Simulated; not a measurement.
**SO+ (quartet): PBE, BLYP, r2SCAN, B97M-V, PBE0, B3LYP, wB97M-V, B2PLYP over vertical gaps between states, def2-QZVPP**

How well do these functionals follow the top wave-function level for SO+ (quartet) over vertical gaps between states?

Computed with an electronic-structure code, Gaussian basis. Level: def2-QZVPP, all electrons in the functionals, frozen cores in the correlation of double hybrids and RPA.

Plan: PBE, BLYP, r2SCAN, B97M-V, PBE0, B3LYP, wB97M-V, B2PLYP, at charge 1, quartet; charge 1, doublet; charge 1, sextet.

## (1) The system

The geometry is a PBE0/def2-TZVP stationary point (not a proven minimum).

2 atoms, charge 1, spin multiplicity 4.

Atoms are counted from 1 here; the program's logs count them from 0.

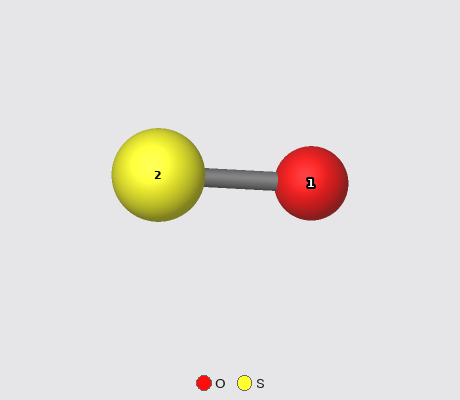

The structure; oxygen red, sulfur yellow; atoms are numbered from 1 in the order of the file.

No dispersion term is added; B97M-V, wB97M-V hold VV10 nonlocal correlation. B3LYP takes the VWN-RPA correlation.

The geometry shown and the zero of energy belong to the point charge 1, quartet. The yardstick, UCCSD(T), and other wave-function levels (R restricted, U unrestricted, valence and pair active spaces) come from earlier runs.

## (2) PBE, charge 1, quartet

in.yaml

```yaml
crystal:
  periodic: [false, false, false]
  atoms:
    - {symbol: O, position_ang: [0.000000, 0.000000, 0.000000]}
    - {symbol: S, position_ang: [0.000000, 0.000000, 1.642500]}
basis:
  gaussian: {orbitals: "def2-QZVPP.json"}
total_charge: 1
magnetization: {spin_polarized: true, initial_magnetization: 3}
hamiltonian: {xc: {name: PBE}}
output: {orbitals: {seedname: orbitals}}
```

Started as:

```sh
$ dft run in.yaml --threads 1 --pin off --events-out ev --progress --plain --max-ram 2393MiB
```

The program printed:

```text
Functional definition: PBE
  name "PBE"
  cite "Perdew, Burke & Ernzerhof, Phys. Rev. Lett. 77, 3865 (1996) doi:10.1103/PhysRevLett.77.3865"
  parent pbe
  parameter kappa = 0.804
  parameter beta = 0.06672455060314922
  exchange = pbe_x(kappa = kappa, mu = beta*pi^2/3)
  correlation = pbe_c(beta = beta)
502 factors; their error is unknown
mean field evaluation 1: about -12838.6577 eV, gradient 7.7e1 eV
mean field evaluation 2: about -12576.6257 eV, gradient 1.7e2 eV
mean field evaluation 4: about -12861.8944 eV, gradient 1.4e1 eV
mean field evaluation 8: about -12862.6905 eV, gradient 3.8e-2 eV
mean field evaluation 16: about -12838.6577 eV, gradient 7.7e1 eV
mean field evaluation 32: about -12862.6850 eV, gradient 4.3e-3 eV
mean field -12862.68500820 eV, -472.6949554103 hartree, gradient 9.0e-5 eV, S^2 3.757337; 6 other end points of the search recorded, 0 dependent functions left out
reference -12862.68503947 eV, -472.6949565593 hartree; 13, 10 occupied and 114, 117 virtual orbitals, 502 factors
Total energy: -12862.68503947 eV, -472.6949565593 hartree
```

Run time: 5.5 s. Hardware: 1 thread of Arm Neoverse V2, shared host.

From the report: ⟨S²⟩ of the determinant 3.757 (pure quartet: 3.75).

## (3) PBE, charge 1, doublet

Edit in.yaml of step 2 so:

```diff
@@ -8,3 +8,3 @@
 total_charge: 1
-magnetization: {spin_polarized: true, initial_magnetization: 3}
+magnetization: {spin_polarized: true, initial_magnetization: 1}
 hamiltonian: {xc: {name: PBE}}
```

Same command.

The program printed:

```text
Functional definition: PBE
  name "PBE"
  cite "Perdew, Burke & Ernzerhof, Phys. Rev. Lett. 77, 3865 (1996) doi:10.1103/PhysRevLett.77.3865"
  parent pbe
  parameter kappa = 0.804
  parameter beta = 0.06672455060314922
  exchange = pbe_x(kappa = kappa, mu = beta*pi^2/3)
  correlation = pbe_c(beta = beta)
502 factors; their error is unknown
mean field evaluation 1: about -12833.0224 eV, gradient 9.0e1 eV
mean field evaluation 2: about -12589.6184 eV, gradient 1.8e2 eV
mean field evaluation 4: about -12861.3729 eV, gradient 2.9e1 eV
mean field evaluation 8: about -12864.8944 eV, gradient 2.3e-1 eV
mean field evaluation 16: about -12864.8899 eV, gradient 6.9e-4 eV
mean field evaluation 32: about -12863.8655 eV, gradient 5.6e0 eV
mean field -12864.88990214 eV, -472.7759837680 hartree, gradient 4.8e-5 eV, S^2 0.752672; 3 other end points of the search recorded, 0 dependent functions left out
reference -12864.88993034 eV, -472.7759848044 hartree; 12, 11 occupied and 115, 116 virtual orbitals, 502 factors
Total energy: -12864.88993034 eV, -472.7759848044 hartree
```

Run time: 3 s. Hardware: 1 thread of Arm Neoverse V2, shared host.

From the report: ⟨S²⟩ of the determinant 0.753 (pure doublet: 0.75).

From charge 1, quartet: -2.205 eV.

## (4) PBE, charge 1, sextet

Edit in.yaml of step 3 so:

```diff
@@ -8,3 +8,3 @@
 total_charge: 1
-magnetization: {spin_polarized: true, initial_magnetization: 1}
+magnetization: {spin_polarized: true, initial_magnetization: 5}
 hamiltonian: {xc: {name: PBE}}
```

Launched as before.

The program printed:

```text
Functional definition: PBE
  name "PBE"
  cite "Perdew, Burke & Ernzerhof, Phys. Rev. Lett. 77, 3865 (1996) doi:10.1103/PhysRevLett.77.3865"
  parent pbe
  parameter kappa = 0.804
  parameter beta = 0.06672455060314922
  exchange = pbe_x(kappa = kappa, mu = beta*pi^2/3)
  correlation = pbe_c(beta = beta)
502 factors; their error is unknown
mean field evaluation 1: about -12848.0484 eV, gradient 4.6e1 eV
mean field evaluation 2: about -12807.4475 eV, gradient 1.0e2 eV
mean field evaluation 4: about -12854.6538 eV, gradient 1.7e1 eV
mean field evaluation 8: about -12855.8058 eV, gradient 2.5e-1 eV
mean field evaluation 16: about -12855.8017 eV, gradient 3.3e-5 eV
mean field evaluation 32: about -12854.2615 eV, gradient 1.6e1 eV
mean field evaluation 64: about -12855.3798 eV, gradient 8.5e0 eV
mean field -12855.80174800 eV, -472.4420002636 hartree, gradient 1.1e-5 eV, S^2 8.752743; 5 other end points of the search recorded, 0 dependent functions left out
reference -12855.80178227 eV, -472.4420015231 hartree; 14, 9 occupied and 113, 118 virtual orbitals, 502 factors
Total energy: -12855.80178227 eV, -472.4420015231 hartree
```

It took 6 s on 1 thread of Arm Neoverse V2, shared host.

From the report: ⟨S²⟩ of the determinant 8.753 (pure sextet: 8.75).

From charge 1, quartet: +6.883 eV.

## (5) BLYP, charge 1, quartet

Edit in.yaml of step 4 so:

```diff
@@ -8,4 +8,3 @@
 total_charge: 1
-magnetization: {spin_polarized: true, initial_magnetization: 5}
-hamiltonian: {xc: {name: PBE}}
-output: {orbitals: {seedname: orbitals}}
+magnetization: {spin_polarized: true, initial_magnetization: 3}
+hamiltonian: {xc: {name: BLYP}}
```

The command is unchanged.

The program printed:

```text
Functional definition: BLYP
  name "BLYP"
  cite "Becke, Phys. Rev. A 38, 3098 (1988) doi:10.1103/PhysRevA.38.3098"
  cite "Lee, Yang & Parr, Phys. Rev. B 37, 785 (1988) doi:10.1103/PhysRevB.37.785"
  parameter beta = 0.0042
  parameter a = 0.04918
  parameter b = 0.132
  parameter c = 0.2533
  parameter d = 0.349
  exchange = b88_x(beta = beta)
  correlation = lyp_c(a = a, b = b, c = c, d = d)
502 factors; their error is unknown
mean field evaluation 1: about -12844.1755 eV, gradient 8.0e1 eV
mean field evaluation 2: about -12577.1986 eV, gradient 1.8e2 eV
mean field evaluation 4: about -12868.6746 eV, gradient 1.4e1 eV
mean field evaluation 8: about -12869.4960 eV, gradient 3.7e-2 eV
mean field evaluation 16: about -12869.4907 eV, gradient 1.6e-5 eV
mean field evaluation 32: about -12869.4907 eV, gradient 2.6e-5 eV
mean field -12869.49069833 eV, -472.9450599095 hartree, gradient 1.6e-5 eV, S^2 3.756667; 4 other end points of the search recorded, 0 dependent functions left out
reference -12869.49092932 eV, -472.9450683984 hartree; 13, 10 occupied and 114, 117 virtual orbitals, 502 factors
Total energy: -12869.49092932 eV, -472.9450683984 hartree
```

Run time: 5.5 s. Hardware: 1 thread of Arm Neoverse V2, shared host.

From the report: ⟨S²⟩ of the determinant 3.757 (pure quartet: 3.75).

## (6) BLYP, charge 1, doublet

Edit in.yaml of step 5 so:

```diff
@@ -8,3 +8,3 @@
 total_charge: 1
-magnetization: {spin_polarized: true, initial_magnetization: 3}
+magnetization: {spin_polarized: true, initial_magnetization: 1}
 hamiltonian: {xc: {name: BLYP}}
```

Launched as before.

The program printed:

```text
Functional definition: BLYP
  name "BLYP"
  cite "Becke, Phys. Rev. A 38, 3098 (1988) doi:10.1103/PhysRevA.38.3098"
  cite "Lee, Yang & Parr, Phys. Rev. B 37, 785 (1988) doi:10.1103/PhysRevB.37.785"
  parameter beta = 0.0042
  parameter a = 0.04918
  parameter b = 0.132
  parameter c = 0.2533
  parameter d = 0.349
  exchange = b88_x(beta = beta)
  correlation = lyp_c(a = a, b = b, c = c, d = d)
502 factors; their error is unknown
mean field evaluation 1: about -12838.2472 eV, gradient 9.3e1 eV
mean field evaluation 2: about -12588.4204 eV, gradient 1.9e2 eV
mean field evaluation 4: about -12866.3893 eV, gradient 3.6e1 eV
mean field evaluation 8: about -12871.7723 eV, gradient 1.1e-1 eV
mean field evaluation 16: about -12871.7679 eV, gradient 1.5e-3 eV
mean field evaluation 32: about -12870.7106 eV, gradient 5.8e0 eV
mean field -12871.76790137 eV, -473.0287455776 hartree, gradient 2.4e-5 eV, S^2 0.752819; 3 other end points of the search recorded, 0 dependent functions left out
reference -12871.76812563 eV, -473.0287538189 hartree; 12, 11 occupied and 115, 116 virtual orbitals, 502 factors
Total energy: -12871.76812563 eV, -473.0287538189 hartree
```

Run time: 3.1 s. Hardware: 1 thread of Arm Neoverse V2, shared host.

From the report: ⟨S²⟩ of the determinant 0.753 (pure doublet: 0.75).

From charge 1, quartet: -2.277 eV.

## (7) BLYP, charge 1, sextet

Edit in.yaml of step 6 so:

```diff
@@ -8,3 +8,3 @@
 total_charge: 1
-magnetization: {spin_polarized: true, initial_magnetization: 1}
+magnetization: {spin_polarized: true, initial_magnetization: 5}
 hamiltonian: {xc: {name: BLYP}}
```

Launched as before.

The program printed, cut to the lines that bear on the results:

```text
Functional definition: BLYP
  name "BLYP"
  cite "Becke, Phys. Rev. A 38, 3098 (1988) doi:10.1103/PhysRevA.38.3098"
  cite "Lee, Yang & Parr, Phys. Rev. B 37, 785 (1988) doi:10.1103/PhysRevB.37.785"
[...]
502 factors; their error is unknown
[...]
mean field -12862.43322327 eV, -472.6857024849 hartree, gradient 1.5e-6 eV, S^2 8.752949; 5 other end points of the search recorded, 0 dependent functions left out
reference -12862.43346014 eV, -472.6857111898 hartree; 14, 9 occupied and 113, 118 virtual orbitals, 502 factors
Total energy: -12862.43346014 eV, -472.6857111898 hartree
```

Run time: 6.5 s. Hardware: 1 thread of Arm Neoverse V2, shared host.

From the report: ⟨S²⟩ of the determinant 8.753 (pure sextet: 8.75).

From charge 1, quartet: +7.057 eV.

## (8) r2SCAN, charge 1, quartet

Edit in.yaml of step 7 so:

```diff
@@ -8,3 +8,3 @@
 total_charge: 1
-magnetization: {spin_polarized: true, initial_magnetization: 5}
-hamiltonian: {xc: {name: BLYP}}
+magnetization: {spin_polarized: true, initial_magnetization: 3}
+hamiltonian: {xc: {name: r2SCAN}}
```

Launched as before.

The program printed, cut to the lines that bear on the results:

```text
Functional definition: r2SCAN
  name "r2SCAN"
  cite "Furness, Kaplan, Ning, Perdew & Sun, J. Phys. Chem. Lett. 11, 8208 (2020) doi:10.1021/acs.jpclett.0c02405"
  cite "Furness, Kaplan, Ning, Perdew & Sun, J. Phys. Chem. Lett. 11, 9248 (2020) doi:10.1021/acs.jpclett.0c03077"
  parent r2scan
[...]
502 factors; their error is unknown
[...]
mean field -12867.69684889 eV, -472.8791371584 hartree, gradient 7.5e-5 eV, S^2 3.767335; 4 other end points of the search recorded, 0 dependent functions left out
reference -12867.69685897 eV, -472.8791375289 hartree; 13, 10 occupied and 114, 117 virtual orbitals, 502 factors
Total energy: -12867.69685897 eV, -472.8791375289 hartree
```

Run time: 11 s. Hardware: 1 thread of Arm Neoverse V2, shared host.

From the report: ⟨S²⟩ of the determinant 3.767 (pure quartet: 3.75).

## (9) r2SCAN, charge 1, doublet

Edit in.yaml of step 8 so:

```diff
@@ -8,3 +8,3 @@
 total_charge: 1
-magnetization: {spin_polarized: true, initial_magnetization: 3}
+magnetization: {spin_polarized: true, initial_magnetization: 1}
 hamiltonian: {xc: {name: r2SCAN}}
```

The command is unchanged.

The program printed, cut to the lines that bear on the results:

```text
Functional definition: r2SCAN
  name "r2SCAN"
  cite "Furness, Kaplan, Ning, Perdew & Sun, J. Phys. Chem. Lett. 11, 8208 (2020) doi:10.1021/acs.jpclett.0c02405"
  cite "Furness, Kaplan, Ning, Perdew & Sun, J. Phys. Chem. Lett. 11, 9248 (2020) doi:10.1021/acs.jpclett.0c03077"
  parent r2scan
[...]
502 factors; their error is unknown
[...]
mean field -12869.35865729 eV, -472.9402074908 hartree, gradient 2.7e-5 eV, S^2 0.858512; 3 other end points of the search recorded, 0 dependent functions left out
reference -12869.35866677 eV, -472.9402078392 hartree; 12, 11 occupied and 115, 116 virtual orbitals, 502 factors
Total energy: -12869.35866677 eV, -472.9402078392 hartree
```

Run time: 19 s. Hardware: 1 thread of Arm Neoverse V2, shared host.

From the report: ⟨S²⟩ of the determinant 0.859 (pure doublet: 0.75).

From charge 1, quartet: -1.662 eV.

## (10) r2SCAN, charge 1, sextet

Edit in.yaml of step 9 so:

```diff
@@ -8,3 +8,3 @@
 total_charge: 1
-magnetization: {spin_polarized: true, initial_magnetization: 1}
+magnetization: {spin_polarized: true, initial_magnetization: 5}
 hamiltonian: {xc: {name: r2SCAN}}
```

Launched as before.

The program printed, cut to the lines that bear on the results:

```text
Functional definition: r2SCAN
  name "r2SCAN"
  cite "Furness, Kaplan, Ning, Perdew & Sun, J. Phys. Chem. Lett. 11, 8208 (2020) doi:10.1021/acs.jpclett.0c02405"
  cite "Furness, Kaplan, Ning, Perdew & Sun, J. Phys. Chem. Lett. 11, 9248 (2020) doi:10.1021/acs.jpclett.0c03077"
  parent r2scan
[...]
502 factors; their error is unknown
[...]
mean field -12861.07441277 eV, -472.6357671199 hartree, gradient 2.3e-6 eV, S^2 8.755680; 5 other end points of the search recorded, 0 dependent functions left out
reference -12861.07442443 eV, -472.6357675486 hartree; 14, 9 occupied and 113, 118 virtual orbitals, 502 factors
Total energy: -12861.07442443 eV, -472.6357675486 hartree
```

Wall time 16 s (1 thread of Arm Neoverse V2, shared host).

From the report: ⟨S²⟩ of the determinant 8.756 (pure sextet: 8.75).

From charge 1, quartet: +6.622 eV.

## (11) B97M-V, charge 1, quartet

Edit in.yaml of step 10 so:

```diff
@@ -8,3 +8,3 @@
 total_charge: 1
-magnetization: {spin_polarized: true, initial_magnetization: 5}
-hamiltonian: {xc: {name: r2SCAN}}
+magnetization: {spin_polarized: true, initial_magnetization: 3}
+hamiltonian: {xc: {name: B97M-V}}
```

Launched as before.

The program printed, cut to the lines that bear on the results:

```text
Functional definition: B97M-V
  name "B97M-V"
  cite "Mardirossian & Head-Gordon, J. Chem. Phys. 142, 074111 (2015) doi:10.1063/1.4907719"
  cite "Becke, J. Chem. Phys. 107, 8554 (1997) doi:10.1063/1.475007"
  cite "Vydrov & Van Voorhis, J. Chem. Phys. 133, 244103 (2010) doi:10.1063/1.3521275"
  # Of w^i u^j: cxij and so on, Table III.
[...]
  gx(w, u) = cx00 + cx01*u + cx02*u^2 + (cx10 + cx11*u)*w
  gss(w, u) = css00 + css02*u^2 + css10*w + (css32*w^3 + css42*w^4)*u^2
  gos(w, u) = cos00 + cos01*u + cos03*u^3 + cos10*w + cos32*w^3*u^2
[...]
      + integral(e_c_pw_mod_opposite_spin*gos(b97_w_opposite, b97_u_opposite)) + vv10(b, c)
502 factors; their error is unknown
[...]
mean field -12865.69438083 eV, -472.8055478147 hartree, gradient 3.1e-5 eV, S^2 3.764026; 3 other end points of the search recorded, 0 dependent functions left out
reference -12865.69442440 eV, -472.8055494157 hartree; 13, 10 occupied and 114, 117 virtual orbitals, 502 factors
Total energy: -12865.69442440 eV, -472.8055494157 hartree
```

Wall time 14 s (1 thread of Arm Neoverse V2, shared host).

From the report: ⟨S²⟩ of the determinant 3.764 (pure quartet: 3.75).

## (12) B97M-V, charge 1, doublet

Edit in.yaml of step 11 so:

```diff
@@ -8,3 +8,3 @@
 total_charge: 1
-magnetization: {spin_polarized: true, initial_magnetization: 3}
+magnetization: {spin_polarized: true, initial_magnetization: 1}
 hamiltonian: {xc: {name: B97M-V}}
```

The command is unchanged.

The program printed, cut to the lines that bear on the results:

```text
Functional definition: B97M-V
  name "B97M-V"
  cite "Mardirossian & Head-Gordon, J. Chem. Phys. 142, 074111 (2015) doi:10.1063/1.4907719"
  cite "Becke, J. Chem. Phys. 107, 8554 (1997) doi:10.1063/1.475007"
  cite "Vydrov & Van Voorhis, J. Chem. Phys. 133, 244103 (2010) doi:10.1063/1.3521275"
  # Of w^i u^j: cxij and so on, Table III.
[...]
  gx(w, u) = cx00 + cx01*u + cx02*u^2 + (cx10 + cx11*u)*w
  gss(w, u) = css00 + css02*u^2 + css10*w + (css32*w^3 + css42*w^4)*u^2
  gos(w, u) = cos00 + cos01*u + cos03*u^3 + cos10*w + cos32*w^3*u^2
[...]
      + integral(e_c_pw_mod_opposite_spin*gos(b97_w_opposite, b97_u_opposite)) + vv10(b, c)
502 factors; their error is unknown
[...]
mean field -12867.34311686 eV, -472.8661377463 hartree, gradient 1.4e-5 eV, S^2 0.826205; 7 other end points of the search recorded, 0 dependent functions left out
reference -12867.34315742 eV, -472.8661392369 hartree; 12, 11 occupied and 115, 116 virtual orbitals, 502 factors
Total energy: -12867.34315742 eV, -472.8661392369 hartree
```

Run time: 25 s. Hardware: 1 thread of Arm Neoverse V2, shared host.

From the report: ⟨S²⟩ of the determinant 0.826 (pure doublet: 0.75).

From charge 1, quartet: -1.649 eV.

## (13) B97M-V, charge 1, sextet

Edit in.yaml of step 12 so:

```diff
@@ -8,3 +8,3 @@
 total_charge: 1
-magnetization: {spin_polarized: true, initial_magnetization: 1}
+magnetization: {spin_polarized: true, initial_magnetization: 5}
 hamiltonian: {xc: {name: B97M-V}}
```

Launched as before.

The program printed, cut to the lines that bear on the results:

```text
Functional definition: B97M-V
  name "B97M-V"
  cite "Mardirossian & Head-Gordon, J. Chem. Phys. 142, 074111 (2015) doi:10.1063/1.4907719"
  cite "Becke, J. Chem. Phys. 107, 8554 (1997) doi:10.1063/1.475007"
  cite "Vydrov & Van Voorhis, J. Chem. Phys. 133, 244103 (2010) doi:10.1063/1.3521275"
  # Of w^i u^j: cxij and so on, Table III.
[...]
  gx(w, u) = cx00 + cx01*u + cx02*u^2 + (cx10 + cx11*u)*w
  gss(w, u) = css00 + css02*u^2 + css10*w + (css32*w^3 + css42*w^4)*u^2
  gos(w, u) = cos00 + cos01*u + cos03*u^3 + cos10*w + cos32*w^3*u^2
[...]
      + integral(e_c_pw_mod_opposite_spin*gos(b97_w_opposite, b97_u_opposite)) + vv10(b, c)
502 factors; their error is unknown
[...]
mean field -12859.07277490 eV, -472.5622082851 hartree, gradient 1.2e-5 eV, S^2 8.756278; 2 other end points of the search recorded, 0 dependent functions left out
reference -12859.07282290 eV, -472.5622100488 hartree; 14, 9 occupied and 113, 118 virtual orbitals, 502 factors
Total energy: -12859.07282290 eV, -472.5622100488 hartree
```

Wall time 22 s (1 thread of Arm Neoverse V2, shared host).

From the report: ⟨S²⟩ of the determinant 8.756 (pure sextet: 8.75).

From charge 1, quartet: +6.622 eV.

## (14) PBE0, charge 1, quartet

Edit in.yaml of step 13 so:

```diff
@@ -8,3 +8,4 @@
 total_charge: 1
-magnetization: {spin_polarized: true, initial_magnetization: 5}
-hamiltonian: {xc: {name: B97M-V}}
+magnetization: {spin_polarized: true, initial_magnetization: 3}
+hamiltonian: {xc: {name: PBE0}}
+output: {orbitals: {seedname: orbitals}}
```

Launched as before.

The program printed:

```text
Functional definition: PBE0
  name "PBE0"
  cite "Adamo & Barone, J. Chem. Phys. 110, 6158 (1999) doi:10.1063/1.478522"
  cite "Perdew, Burke & Ernzerhof, Phys. Rev. Lett. 77, 3865 (1996) doi:10.1103/PhysRevLett.77.3865"
  parent pbe
  parameter a = 0.25
  parameter kappa = 0.804
  parameter beta = 0.06672455060314922
  exchange = (1 - a)*pbe_x(kappa = kappa, mu = beta*pi^2/3) + a*exact_x
  correlation = pbe_c(beta = beta)
550 factors; their error is unknown
mean field evaluation 1: about -12845.3757 eV, gradient 6.5e1 eV
mean field evaluation 2: about -12714.8156 eV, gradient 1.6e2 eV
mean field evaluation 4: about -12861.1290 eV, gradient 1.1e1 eV
mean field evaluation 8: about -12861.6206 eV, gradient 4.8e-2 eV
mean field evaluation 16: about -12861.6338 eV, gradient 5.1e-4 eV
mean field evaluation 32: about -12861.6206 eV, gradient 2.3e-2 eV
mean field -12863.37270696 eV, -472.7202278736 hartree, gradient 2.4e-5 eV, S^2 3.762805; 2 other end points of the search recorded, 0 dependent functions left out
reference -12863.37272999 eV, -472.7202287200 hartree; 13, 10 occupied and 114, 117 virtual orbitals, 550 factors
Total energy: -12863.37272999 eV, -472.7202287200 hartree
```

Run time: 5.5 s. Hardware: 1 thread of Arm Neoverse V2, shared host.

From the report: ⟨S²⟩ of the determinant 3.763 (pure quartet: 3.75).

## (15) PBE0, charge 1, doublet

Edit in.yaml of step 14 so:

```diff
@@ -8,3 +8,3 @@
 total_charge: 1
-magnetization: {spin_polarized: true, initial_magnetization: 3}
+magnetization: {spin_polarized: true, initial_magnetization: 1}
 hamiltonian: {xc: {name: PBE0}}
```

The command is unchanged.

The program printed:

```text
Functional definition: PBE0
  name "PBE0"
  cite "Adamo & Barone, J. Chem. Phys. 110, 6158 (1999) doi:10.1063/1.478522"
  cite "Perdew, Burke & Ernzerhof, Phys. Rev. Lett. 77, 3865 (1996) doi:10.1103/PhysRevLett.77.3865"
  parent pbe
  parameter a = 0.25
  parameter kappa = 0.804
  parameter beta = 0.06672455060314922
  exchange = (1 - a)*pbe_x(kappa = kappa, mu = beta*pi^2/3) + a*exact_x
  correlation = pbe_c(beta = beta)
550 factors; their error is unknown
mean field evaluation 1: about -12840.2707 eV, gradient 7.9e1 eV
mean field evaluation 2: about -12672.5750 eV, gradient 1.7e2 eV
mean field evaluation 4: about -12863.7312 eV, gradient 1.7e1 eV
mean field evaluation 8: about -12864.8441 eV, gradient 1.5e-1 eV
mean field evaluation 16: about -12864.8574 eV, gradient 3.4e-2 eV
mean field evaluation 32: about -12864.8834 eV, gradient 3.4e-1 eV
mean field -12864.89412168 eV, -472.7761388334 hartree, gradient 3.3e-5 eV, S^2 1.013218; 2 other end points of the search recorded, 0 dependent functions left out
reference -12864.89414322 eV, -472.7761396250 hartree; 12, 11 occupied and 115, 116 virtual orbitals, 550 factors
Total energy: -12864.89414322 eV, -472.7761396250 hartree
```

It took 7 s on 1 thread of Arm Neoverse V2, shared host.

From the report: ⟨S²⟩ of the determinant 1.013 (pure doublet: 0.75).

From charge 1, quartet: -1.521 eV.

[end of part 1 of 2]
